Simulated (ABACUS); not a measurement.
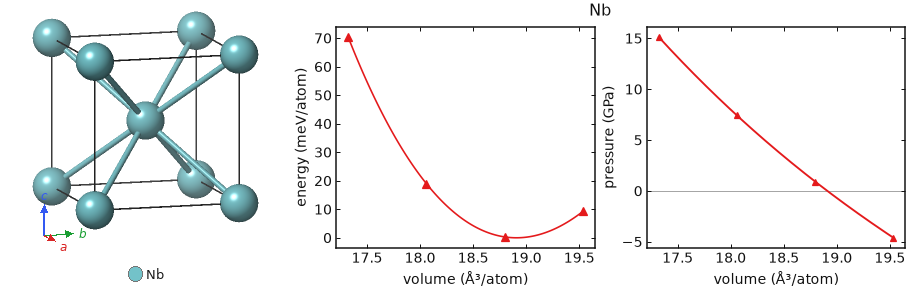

The plot gives the computed energy and pressure against volume for Nb, space group Im-3m (No. 229). The conventional cell is drawn beside the plot.

Starting cell:
```
Nb
1.0
    -1.66395    1.66395    1.66395
     1.66395   -1.66395    1.66395
     1.66395    1.66395   -1.66395
Nb
1
Cartesian
  0.0000 0.0000 0.0000
```

Computed with ABACUS 3.10.1: DFT in plane waves or numerical atomic orbitals with pseudopotentials, no spin polarisation; energies at scaled volumes of the given cell, shape and fractions fixed, counted from the fit's minimum, third-order Birch-Murnaghan fit. Level: BLYP.

```tsv
setting	value
k mesh	10×10×10
occupations	Fermi–Dirac
smearing width	0.05 eV
potentials	PseudoDojo NC SR 0.4.1 PBE standard
wave cutoff	1361 eV
density cutoff	5442 eV
program settings	basis DZP
```

### How stiff is the solid, and where is its volume at rest?

A third-order Birch–Murnaghan fit gives V0 = 18.91 Å³/atom, B0 = 150 GPa and B′ = 3.3.

### How does the pressure vary with volume?

It falls from 15.12 GPa at volume 17.32 Å³/atom to −4.61 GPa at 19.53 Å³/atom, and changes sign near 18.92 Å³/atom.

Limits of the calculation: home made orbitals.

Timing: 5 timed runs behind this (BLYP equation of state) needed 4.4 to 18 s of wall time each (median 4.6 s), on 4 MPI ranks of Intel Xeon Platinum 8488C (Sapphire Rapids). Launch command: `OMP_NUM_THREADS=1 mpirun -np 4 abacus > log`. The hosts were shared, so the times are rough.
